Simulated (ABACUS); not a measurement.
System: zincblende GaP, space group F-43m, 2 atoms in the primitive cell. The cell is scaled uniformly. ABACUS 3.10.1; SCAN, SG15 ONCV 1.2 PBE, no spin polarisation, no spin-orbit coupling, 5×5×5 k mesh, 1279 eV cutoff.

At a = 5.487 Å the lowest conduction level lies 1.70 eV (Γ) above the valence top at Γ.

How does this level move from a = 5.339 Å to a = 5.557 Å?

Answer. Γ falls by 1.06 eV. A straight line against ln V has a slope of −8.9 eV at Γ.

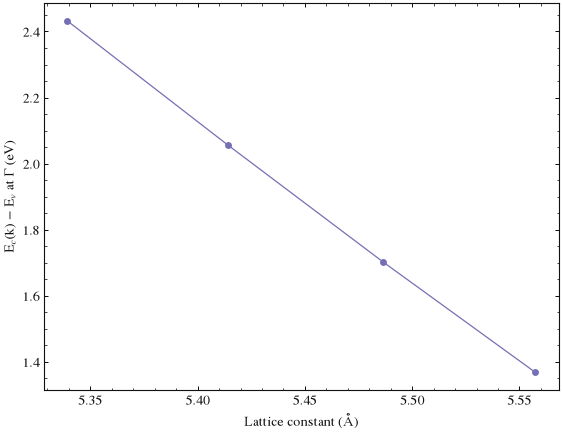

Lowest conduction level at Γ, counted from the valence-band top at Γ.

| cell | Γ (eV) |
| --- | --- |
| a = 5.339 Å | 2.43 |
| a = 5.414 Å | 2.06 |
| a = 5.487 Å | 1.70 |
| a = 5.557 Å | 1.37 |

The smallest gap over all k points computed is 1.68, 1.75, 1.70 and 1.37 eV in turn; it lies up to 0.75 eV under the lowest value plotted. The potentials were made for another functional. Measured GaP has its conduction bottom near X; the order of its valleys hangs on the functional and the volume. LDA, GGA and most meta-GGA functionals understate gaps.

Run times: 4 timed runs behind this (SCAN equation of state; inputs of 2 atoms) took 12 to 13 s of wall time each, on 4 MPI ranks of Intel Xeon Platinum 8488C (Sapphire Rapids). The hosts were shared with other jobs, which can slow a run.
